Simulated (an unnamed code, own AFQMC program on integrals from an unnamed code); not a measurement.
# MnCH2 (sextet): quantum Monte Carlo beside coupled cluster, def2-SVP

Aim: compute MnCH2 (sextet) with auxiliary-field quantum Monte Carlo on the same integrals as coupled cluster, and set the energies side by side.

Computed with the unnamed code, Gaussian basis, and an in-house AFQMC program on its integrals; all values are calculated. Level: def2-SVP, frozen cores.

To be run: PBE (unrestricted); r2SCAN (unrestricted); PBE0 (unrestricted); CCSD(T) on UHF; B3LYP (unrestricted); CCSDT(Q) on UHF; wB97M-V (unrestricted); B2PLYP (unrestricted); CCSD(T) on UHF; CCSD(T) on UHF; PBE (unrestricted); r2SCAN (unrestricted); PBE0 (unrestricted); B3LYP (unrestricted); wB97M-V (unrestricted); B2PLYP (unrestricted); Phaseless AFQMC, CISD trial on UHF; Phaseless AFQMC, single-determinant trial on UHF; CCSD(T) on ROHF; CCSDT(Q) on ROHF; Phaseless AFQMC, CISD trial on ROHF; Free-projection AFQMC, CISD trial on ROHF.

23 further runs of the same task are left out: 1 for a known fault of the program, 5 that didn't finish, 17 set aside as unsound or not needed.

## Step 1: What is computed

The geometry is a PBE0/def2-TZVP stationary point (not a proven minimum).

4 atoms, charge 0, spin multiplicity 6.

Atoms are counted from 1 here; the program's logs count them from 0.

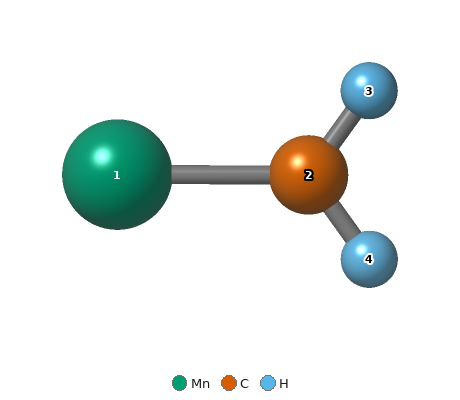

The structure; manganese teal, carbon orange, hydrogen blue; atoms are numbered from 1 in the order of the file.

## Step 2: PBE (unrestricted)

The input, in.yaml:

```yaml
crystal:
  periodic: [false, false, false]
  atoms:
    - {symbol: Mn, position_ang: [0.000000, 0.000000, 0.428151]}
    - {symbol: C, position_ang: [0.000000, 0.000000, -1.585165]}
    - {symbol: H, position_ang: [0.000000, 0.890458, -2.223770]}
    - {symbol: H, position_ang: [0.000000, -0.890458, -2.223770]}
basis:
  gaussian: {orbitals: def2-SVP}
magnetization: {spin_polarized: true, initial_magnetization: 5}
hamiltonian: {xc: {name: PBE}}
output: {orbitals: {seedname: orbitals}}
```

Run with:

```bash
dft run in.yaml --threads 1 --pin off --events-out ev --progress --plain --max-ram 5632MiB --backend cpu
```

Log (excerpt; [...] marks lines left out):

```text
Functional definition: PBE
  name "PBE"
  cite "Perdew, Burke & Ernzerhof, Phys. Rev. Lett. 77, 3865 (1996) doi:10.1103/PhysRevLett.77.3865"
  parent pbe
[...]
701 factors; their error is unknown
[...]
mean field -32373.77051222 eV, -1189.7141225944 hartree, gradient 7.6e-6 eV, S^2 9.417235; 15 other end points of the search recorded, 0 dependent functions left out
reference -32373.77056654 eV, -1189.7141245906 hartree; 19, 14 occupied and 36, 41 virtual orbitals, 701 factors
Total energy: -32373.77056654 eV, -1189.7141245906 hartree
```

Wall time 11 s (1 thread of AMD EPYC 7R13 (Zen 3), shared host); peak memory 0.73 GiB.

From the report: ⟨S²⟩ of the determinant 9.417 (pure sextet: 8.75). The determinant is far from a pure spin state, so its energy mixes those of several spin states (harmless only where they are near-degenerate, as at dissociation).

## Step 3: r2SCAN (unrestricted)

in.yaml: that of step 2 with these lines changed.

```diff
@@ -10,3 +10,2 @@
 magnetization: {spin_polarized: true, initial_magnetization: 5}
-hamiltonian: {xc: {name: PBE}}
-output: {orbitals: {seedname: orbitals}}
+hamiltonian: {xc: {name: r2SCAN}}
```

Launched as before.

Log (excerpt; [...] marks lines left out):

```text
Functional definition: r2SCAN
  name "r2SCAN"
  cite "Furness, Kaplan, Ning, Perdew & Sun, J. Phys. Chem. Lett. 11, 8208 (2020) doi:10.1021/acs.jpclett.0c02405"
  cite "Furness, Kaplan, Ning, Perdew & Sun, J. Phys. Chem. Lett. 11, 9248 (2020) doi:10.1021/acs.jpclett.0c03077"
  parent r2scan
[...]
701 factors; their error is unknown
[...]
mean field -32381.03797562 eV, -1189.9811969482 hartree, gradient 2.0e-5 eV, S^2 9.556108; 10 other end points of the search recorded, 0 dependent functions left out
reference -32381.03800156 eV, -1189.9811979013 hartree; 19, 14 occupied and 36, 41 virtual orbitals, 701 factors
Total energy: -32381.03800156 eV, -1189.9811979013 hartree
```

It took 14 s on 1 thread of AMD EPYC 7R13 (Zen 3), shared host; peak memory 0.73 GiB.

From the report: ⟨S²⟩ of the determinant 9.556 (pure sextet: 8.75). The determinant is far from a pure spin state, so its energy mixes those of several spin states (harmless only where they are near-degenerate, as at dissociation).

## Step 4: PBE0 (unrestricted)

in.yaml: that of step 3 with these lines changed.

```diff
@@ -10,2 +10,3 @@
 magnetization: {spin_polarized: true, initial_magnetization: 5}
-hamiltonian: {xc: {name: r2SCAN}}
+hamiltonian: {xc: {name: PBE0}}
+output: {orbitals: {seedname: orbitals}}
```

Same command.

Log (excerpt; [...] marks lines left out):

```text
Functional definition: PBE0
  name "PBE0"
  cite "Adamo & Barone, J. Chem. Phys. 110, 6158 (1999) doi:10.1063/1.478522"
  cite "Perdew, Burke & Ernzerhof, Phys. Rev. Lett. 77, 3865 (1996) doi:10.1103/PhysRevLett.77.3865"
  parent pbe
[...]
607 factors; integrals over basis functions are off by at most 6.6e-4 eV
[...]
mean field -32374.95995516 eV, -1189.7578338162 hartree, gradient 6.9e-6 eV, S^2 9.600110; 9 other end points of the search recorded, 0 dependent functions left out
reference -32374.95999615 eV, -1189.7578353225 hartree; 19, 14 occupied and 36, 41 virtual orbitals, 607 factors
Total energy: -32374.95999615 eV, -1189.7578353225 hartree
```

Wall time 10 s (1 thread of AMD EPYC 7R13 (Zen 3), shared host); peak memory 0.73 GiB.

From the report: ⟨S²⟩ of the determinant 9.600 (pure sextet: 8.75). The determinant is far from a pure spin state, so its energy mixes those of several spin states (harmless only where they are near-degenerate, as at dissociation).

## Step 5: CCSD(T) on UHF

in.yaml: that of step 4 with these lines changed.

```diff
@@ -10,3 +10,2 @@
 magnetization: {spin_polarized: true, initial_magnetization: 5}
-hamiltonian: {xc: {name: PBE0}}
-output: {orbitals: {seedname: orbitals}}
+correlation: {method: ccsd_t, electrons: outside_noble_gas, hamiltonian_folder: ham}
```

Run with:

```bash
dft run in.yaml --threads 1 --pin off --events-out ev --progress --plain --max-ram 16896MiB --backend cuda --devices 0, --max-vram 18GiB
```

Log (excerpt; [...] marks lines left out):

```text
Functional definition: HF
  name "HF"
  cite "Fock, Z. Phys. 61, 126 (1930) doi:10.1007/BF01340294"
  parent pbe
[...]
607 factors; integrals over basis functions are off by at most 6.6e-4 eV
[...]
mean field -32344.28631008 eV, -1188.6305981509 hartree, gradient 4.2e-6 eV, S^2 9.724795; 18 other end points of the search recorded, 0 dependent functions left out
[...]
reference -32344.28631008 eV, -1188.6305981509 hartree; 9, 4 occupied and 36, 41 virtual orbitals, 607 factors
second order -5.10209784 eV of doubles, -0.00000000 eV of singles
cycle   1  -5.83431622 eV  change   -9.1e-4 eV  update   2.9e-3
[...]
cycle  14  -5.84181369 eV  change   -2.3e-6 eV  update   1.1e-5
perturbative correction -0.14194100 eV, -0.0052162355 hartree
Total energy: -32350.27006478 eV, -1188.8504970799 hartree
```

Wall time 37 s (1 × NVIDIA H100 80GB HBM3 with 1 thread of AMD EPYC 7R13 (Zen 3), shared host); peak host memory 0.8 GiB.

From the report: ⟨S²⟩ of the determinant 9.725 (pure sextet: 8.75); correlation -5.9838 eV; T1 0.019; largest double amplitude 0.04. The determinant is far from a pure spin state, so its energy mixes those of several spin states (harmless only where they are near-degenerate, as at dissociation).

This run also writes the integrals to the folder ham.

## Step 6: B3LYP (unrestricted)

in.yaml: that of step 5 with these lines changed.

```diff
@@ -10,2 +10,2 @@
 magnetization: {spin_polarized: true, initial_magnetization: 5}
-correlation: {method: ccsd_t, electrons: outside_noble_gas, hamiltonian_folder: ham}
+hamiltonian: {xc: {name: B3LYP}}
```

Run with:

```bash
dft run in.yaml --threads 1 --pin off --events-out ev --progress --plain --max-ram 5632MiB --backend cpu
```

Log (excerpt; [...] marks lines left out):

```text
Functional definition: B3LYP
  name "B3LYP"
  cite "Stephens, Devlin, Chabalowski & Frisch, J. Phys. Chem. 98, 11623 (1994) doi:10.1021/j100096a001"
  cite "Becke, Phys. Rev. A 38, 3098 (1988) doi:10.1103/PhysRevA.38.3098"
  cite "Lee, Yang & Parr, Phys. Rev. B 37, 785 (1988) doi:10.1103/PhysRevB.37.785"
  cite "Vosko, Wilk & Nusair, Can. J. Phys. 58, 1200 (1980) doi:10.1139/p80-159"
[...]
607 factors; integrals over basis functions are off by at most 6.6e-4 eV
[...]
mean field -32382.70027652 eV, -1190.0422853796 hartree, gradient 6.5e-6 eV, S^2 9.551415; 13 other end points of the search recorded, 0 dependent functions left out
reference -32382.70049590 eV, -1190.0422934416 hartree; 19, 14 occupied and 36, 41 virtual orbitals, 607 factors
Total energy: -32382.70049590 eV, -1190.0422934416 hartree
```

Wall time 15 s (1 thread of AMD EPYC 7R13 (Zen 3), shared host); peak memory 0.73 GiB.

From the report: ⟨S²⟩ of the determinant 9.551 (pure sextet: 8.75). The determinant is far from a pure spin state, so its energy mixes those of several spin states (harmless only where they are near-degenerate, as at dissociation).

## Step 7: CCSDT(Q) on UHF

in.yaml: that of step 6 with these lines changed.

```diff
@@ -10,2 +10,2 @@
 magnetization: {spin_polarized: true, initial_magnetization: 5}
-hamiltonian: {xc: {name: B3LYP}}
+correlation: {method: ccsdt_q, electrons: outside_noble_gas}
```

Run with:

```bash
dft run in.yaml --threads 1 --pin off --events-out ev --progress --plain --max-ram 16896MiB --backend cuda --devices 0, --max-vram 18GiB
```

Log (excerpt; [...] marks lines left out):

```text
Functional definition: HF
  name "HF"
  cite "Fock, Z. Phys. 61, 126 (1930) doi:10.1007/BF01340294"
  parent pbe
[...]
1087 factors; integrals over basis functions are off by at most 2.1e-7 eV
[...]
mean field -32344.28635722 eV, -1188.6305998830 hartree, gradient 1.7e-6 eV, S^2 9.724795; 16 other end points of the search recorded, 0 dependent functions left out
[...]
reference -32344.28635722 eV, -1188.6305998830 hartree; 9, 4 occupied and 36, 41 virtual orbitals, 1087 factors
second order -5.10212315 eV of doubles, -0.00000000 eV of singles
cycle   1  -5.60342091 eV  change   -5.0e-1 eV  update   6.2e-2
[...]
cycle  16  -6.03448132 eV  change   -2.5e-7 eV  update   2.5e-7
perturbative correction -0.01313016 eV, -0.0004825246 hartree
Total energy: -32350.33396870 eV, -1188.8528455057 hartree
```

Wall time 53 s (1 × NVIDIA H100 80GB HBM3 with 1 thread of AMD EPYC 7R13 (Zen 3), shared host); peak host memory 0.89 GiB.

From the report: ⟨S²⟩ of the determinant 9.725 (pure sextet: 8.75); correlation -6.0476 eV; T1 0.026; largest double amplitude 0.12. The determinant is far from a pure spin state, so its energy mixes those of several spin states (harmless only where they are near-degenerate, as at dissociation).

## Step 8: wB97M-V (unrestricted)

in.yaml: that of step 7 with these lines changed.

```diff
@@ -10,2 +10,3 @@
 magnetization: {spin_polarized: true, initial_magnetization: 5}
-correlation: {method: ccsdt_q, electrons: outside_noble_gas}
+hamiltonian: {xc: {name: wB97M-V}}
+output: {orbitals: {seedname: orbitals}}
```

Run with:

```bash
dft run in.yaml --threads 1 --pin off --events-out ev --progress --plain --max-ram 5632MiB --backend cpu
```

Log (excerpt; [...] marks lines left out):

```text
Functional definition: wB97M-V
  name "wB97M-V"
  cite "Mardirossian & Head-Gordon, J. Chem. Phys. 144, 214110 (2016) doi:10.1063/1.4952647"
  cite "Becke, J. Chem. Phys. 107, 8554 (1997) doi:10.1063/1.475007"
  cite "Vydrov & Van Voorhis, J. Chem. Phys. 133, 244103 (2010) doi:10.1063/1.3521275"
  # Of w^i u^j: cxij and so on, Table III.
[...]
  gx(w, u) = 1 - cx + cx01*u + cx10*w
[...]
607 factors; integrals over basis functions are off by at most 6.6e-4 eV
118 factors; integrals over basis functions are off by at most 9.3e-5 eV
[...]
mean field -32379.26606135 eV, -1189.9160802998 hartree, gradient 1.4e-5 eV, S^2 9.603694; 14 other end points of the search recorded, 0 dependent functions left out
reference -32379.26611091 eV, -1189.9160821212 hartree; 19, 14 occupied and 36, 41 virtual orbitals, 607 factors
Total energy: -32379.26611091 eV, -1189.9160821212 hartree
```

Wall time 65 s (1 thread of AMD EPYC 7R13 (Zen 3), shared host); peak memory 0.73 GiB.

From the report: ⟨S²⟩ of the determinant 9.604 (pure sextet: 8.75). The determinant is far from a pure spin state, so its energy mixes those of several spin states (harmless only where they are near-degenerate, as at dissociation).

## Step 9: B2PLYP (unrestricted)

in.yaml: that of step 8 with these lines changed.

```diff
@@ -10,3 +10,3 @@
 magnetization: {spin_polarized: true, initial_magnetization: 5}
-hamiltonian: {xc: {name: wB97M-V}}
-output: {orbitals: {seedname: orbitals}}
+hamiltonian: {xc: {name: B2PLYP}}
+correlation: {electrons: outside_noble_gas}
```

Launched as before.

Log (excerpt; [...] marks lines left out):

```text
Functional definition: B2PLYP
  name "B2PLYP"
  cite "Grimme, J. Chem. Phys. 124, 034108 (2006) doi:10.1063/1.2148954"
  cite "Becke, Phys. Rev. A 38, 3098 (1988) doi:10.1103/PhysRevA.38.3098"
  cite "Lee, Yang & Parr, Phys. Rev. B 37, 785 (1988) doi:10.1103/PhysRevB.37.785"
[...]
607 factors; integrals over basis functions are off by at most 6.6e-4 eV
[...]
mean field -32371.16483848 eV, -1189.6183658505 hartree, gradient 1.6e-6 eV, S^2 9.670625; 13 other end points of the search recorded, 0 dependent functions left out
10 core orbitals not correlated: weight in the atoms' cores, before any rotation towards them, 1.000 or more for the frozen orbitals, at most 0.000 for the correlated occupied ones
reference -32371.16497481 eV, -1189.6183708604 hartree; 9, 4 occupied and 36, 41 virtual orbitals, 607 factors
second order -6.43270311 eV of doubles, -0.00000000 eV of singles
Total energy: -32372.90180464 eV, -1189.6821981797 hartree
```

It took 12 s on 1 thread of AMD EPYC 7R13 (Zen 3), shared host; peak memory 0.73 GiB.

From the report: ⟨S²⟩ of the determinant 9.671 (pure sextet: 8.75). The determinant is far from a pure spin state, so its energy mixes those of several spin states (harmless only where they are near-degenerate, as at dissociation).

## Step 10: CCSD(T) on UHF

in.yaml: that of step 9 with these lines changed.

```diff
@@ -8,5 +8,4 @@
 basis:
-  gaussian: {orbitals: def2-SVP}
+  gaussian: {orbitals: def2-TZVPP}
 magnetization: {spin_polarized: true, initial_magnetization: 5}
-hamiltonian: {xc: {name: B2PLYP}}
-correlation: {electrons: outside_noble_gas}
+correlation: {method: ccsd_t, electrons: outside_noble_gas}
```

Run with:

```bash
dft run in.yaml --threads 1 --pin off --events-out ev --progress --plain --max-ram 16896MiB --backend cuda --devices 0, --max-vram 18GiB
```

Log (excerpt; [...] marks lines left out):

```text
Functional definition: HF
  name "HF"
  cite "Fock, Z. Phys. 61, 126 (1930) doi:10.1007/BF01340294"
  parent pbe
[...]
804 factors; integrals over basis functions are off by at most 9.5e-4 eV
[...]
mean field -32349.75788554 eV, -1188.8316748402 hartree, gradient 1.1e-6 eV, S^2 9.725103; 15 other end points of the search recorded, 0 dependent functions left out
[...]
reference -32349.75788554 eV, -1188.8316748402 hartree; 9, 4 occupied and 104, 109 virtual orbitals, 804 factors
second order -7.18378973 eV of doubles, -0.00000000 eV of singles
cycle   1  -7.86750392 eV  change   -7.3e-1 eV  update   2.4e-2
[...]
cycle  15  -7.91431983 eV  change    7.7e-6 eV  update   1.6e-5
perturbative correction -0.26864750 eV, -0.0098726135 hartree
Total energy: -32357.94085287 eV, -1189.1323933430 hartree
```

It took 37 s on 1 × NVIDIA H100 80GB HBM3 with 1 thread of AMD EPYC 7R13 (Zen 3), shared host; peak host memory 0.85 GiB.

From the report: ⟨S²⟩ of the determinant 9.725 (pure sextet: 8.75); correlation -8.1830 eV; T1 0.023; largest double amplitude 0.03. The determinant is far from a pure spin state, so its energy mixes those of several spin states (harmless only where they are near-degenerate, as at dissociation).

## Step 11: CCSD(T) on UHF

in.yaml: that of step 10 with these lines changed.

```diff
@@ -8,3 +8,3 @@
 basis:
-  gaussian: {orbitals: def2-TZVPP}
+  gaussian: {orbitals: "def2-QZVPP.json"}
 magnetization: {spin_polarized: true, initial_magnetization: 5}
```

Launched as before.

Log (excerpt; [...] marks lines left out):

```text
Functional definition: HF
  name "HF"
  cite "Fock, Z. Phys. 61, 126 (1930) doi:10.1007/BF01340294"
  parent pbe
[...]
1380 factors; integrals over basis functions are off by at most 1.5e-3 eV
[...]
mean field -32350.42861098 eV, -1188.8563235456 hartree, gradient 2.6e-6 eV, S^2 9.725628; 18 other end points of the search recorded, 0 dependent functions left out
[...]
reference -32350.42861098 eV, -1188.8563235456 hartree; 9, 4 occupied and 198, 203 virtual orbitals, 1380 factors
second order -7.66514872 eV of doubles, -0.00000000 eV of singles
cycle   1  -8.28265975 eV  change   -9.6e-1 eV  update   2.6e-2
[...]
cycle  15  -8.33799251 eV  change    3.3e-7 eV  update   1.5e-5
perturbative correction -0.30685036 eV, -0.0112765428 hartree
Total energy: -32359.07345386 eV, -1189.1740156615 hartree
```

Wall time 44 s (1 × NVIDIA H100 80GB HBM3 with 1 thread of AMD EPYC 7R13 (Zen 3), shared host); peak host memory 1.1 GiB.

From the report: ⟨S²⟩ of the determinant 9.726 (pure sextet: 8.75); correlation -8.6448 eV; T1 0.024; largest double amplitude 0.02. The determinant is far from a pure spin state, so its energy mixes those of several spin states (harmless only where they are near-degenerate, as at dissociation).

## Step 12: PBE (unrestricted)

in.yaml: that of step 11 with these lines changed.

```diff
@@ -8,4 +8,5 @@
 basis:
-  gaussian: {orbitals: "def2-QZVPP.json"}
+  gaussian: {orbitals: def2-TZVP}
 magnetization: {spin_polarized: true, initial_magnetization: 5}
-correlation: {method: ccsd_t, electrons: outside_noble_gas}
+hamiltonian: {xc: {name: PBE}}
+output: {orbitals: {seedname: orbitals}}
```

Run with:

```bash
dft run in.yaml --threads 1 --pin off --events-out ev --progress --plain --max-ram 5632MiB --backend cpu
```

Log (excerpt; [...] marks lines left out):

```text
Functional definition: PBE
  name "PBE"
  cite "Perdew, Burke & Ernzerhof, Phys. Rev. Lett. 77, 3865 (1996) doi:10.1103/PhysRevLett.77.3865"
  parent pbe
[...]
710 factors; their error is unknown
[...]
mean field -32379.55341202 eV, -1189.9266402422 hartree, gradient 4.9e-6 eV, S^2 9.394924; 17 other end points of the search recorded, 0 dependent functions left out
reference -32379.55345666 eV, -1189.9266418826 hartree; 19, 14 occupied and 69, 74 virtual orbitals, 710 factors
Total energy: -32379.55345666 eV, -1189.9266418826 hartree
```

Run time: 21 s. Hardware: 1 thread of AMD EPYC 7R13 (Zen 3), shared host; peak memory 0.73 GiB.

From the report: ⟨S²⟩ of the determinant 9.395 (pure sextet: 8.75). The determinant is far from a pure spin state, so its energy mixes those of several spin states (harmless only where they are near-degenerate, as at dissociation).

## Step 13: r2SCAN (unrestricted)

in.yaml: that of step 12 with these lines changed.

```diff
@@ -10,3 +10,2 @@
 magnetization: {spin_polarized: true, initial_magnetization: 5}
-hamiltonian: {xc: {name: PBE}}
-output: {orbitals: {seedname: orbitals}}
+hamiltonian: {xc: {name: r2SCAN}}
```

The command is unchanged.

Log (excerpt; [...] marks lines left out):

```text
Functional definition: r2SCAN
  name "r2SCAN"
  cite "Furness, Kaplan, Ning, Perdew & Sun, J. Phys. Chem. Lett. 11, 8208 (2020) doi:10.1021/acs.jpclett.0c02405"
  cite "Furness, Kaplan, Ning, Perdew & Sun, J. Phys. Chem. Lett. 11, 9248 (2020) doi:10.1021/acs.jpclett.0c03077"
  parent r2scan
[...]
710 factors; their error is unknown
[...]
mean field -32386.64578840 eV, -1190.1872802669 hartree, gradient 5.7e-5 eV, S^2 9.544292; 12 other end points of the search recorded, 0 dependent functions left out
reference -32386.64580840 eV, -1190.1872810016 hartree; 19, 14 occupied and 69, 74 virtual orbitals, 710 factors
Total energy: -32386.64580840 eV, -1190.1872810016 hartree
```

It took 28 s on 1 thread of AMD EPYC 7R13 (Zen 3), shared host; peak memory 0.73 GiB.

From the report: ⟨S²⟩ of the determinant 9.544 (pure sextet: 8.75). The determinant is far from a pure spin state, so its energy mixes those of several spin states (harmless only where they are near-degenerate, as at dissociation).

## Step 14: PBE0 (unrestricted)

in.yaml: that of step 13 with these lines changed.

```diff
@@ -10,2 +10,3 @@
 magnetization: {spin_polarized: true, initial_magnetization: 5}
-hamiltonian: {xc: {name: r2SCAN}}
+hamiltonian: {xc: {name: PBE0}}
+output: {orbitals: {seedname: orbitals}}
```

The command is unchanged.

Log (excerpt; [...] marks lines left out):

```text
Functional definition: PBE0
  name "PBE0"
  cite "Adamo & Barone, J. Chem. Phys. 110, 6158 (1999) doi:10.1063/1.478522"
  cite "Perdew, Burke & Ernzerhof, Phys. Rev. Lett. 77, 3865 (1996) doi:10.1103/PhysRevLett.77.3865"
  parent pbe
[...]
778 factors; their error is unknown
[...]
mean field -32380.53134721 eV, -1189.9625786975 hartree, gradient 1.2e-5 eV, S^2 9.590883; 10 other end points of the search recorded, 0 dependent functions left out
reference -32380.53138066 eV, -1189.9625799269 hartree; 19, 14 occupied and 69, 74 virtual orbitals, 778 factors
Total energy: -32380.53138066 eV, -1189.9625799269 hartree
```

Wall time 17 s (1 thread of AMD EPYC 7R13 (Zen 3), shared host); peak memory 0.73 GiB.

From the report: ⟨S²⟩ of the determinant 9.591 (pure sextet: 8.75). The determinant is far from a pure spin state, so its energy mixes those of several spin states (harmless only where they are near-degenerate, as at dissociation).

## Step 15: B3LYP (unrestricted)

in.yaml: that of step 14 with these lines changed.

```diff
@@ -10,3 +10,2 @@
 magnetization: {spin_polarized: true, initial_magnetization: 5}
-hamiltonian: {xc: {name: PBE0}}
-output: {orbitals: {seedname: orbitals}}
+hamiltonian: {xc: {name: B3LYP}}
```

Same command.

Log (excerpt; [...] marks lines left out):

```text
Functional definition: B3LYP
  name "B3LYP"
  cite "Stephens, Devlin, Chabalowski & Frisch, J. Phys. Chem. 98, 11623 (1994) doi:10.1021/j100096a001"
  cite "Becke, Phys. Rev. A 38, 3098 (1988) doi:10.1103/PhysRevA.38.3098"
  cite "Lee, Yang & Parr, Phys. Rev. B 37, 785 (1988) doi:10.1103/PhysRevB.37.785"
  cite "Vosko, Wilk & Nusair, Can. J. Phys. 58, 1200 (1980) doi:10.1139/p80-159"
[...]
755 factors; their error is unknown
[...]
mean field -32388.40458165 eV, -1190.2519147265 hartree, gradient 6.0e-6 eV, S^2 9.538043; 5 other end points of the search recorded, 0 dependent functions left out
reference -32388.40479266 eV, -1190.2519224811 hartree; 19, 14 occupied and 69, 74 virtual orbitals, 755 factors
Total energy: -32388.40479266 eV, -1190.2519224811 hartree
```

It took 13 s on 1 thread of AMD EPYC 7R13 (Zen 3), shared host; peak memory 0.73 GiB.

From the report: ⟨S²⟩ of the determinant 9.538 (pure sextet: 8.75). The determinant is far from a pure spin state, so its energy mixes those of several spin states (harmless only where they are near-degenerate, as at dissociation).

(Part 1 of 2 ends here.)
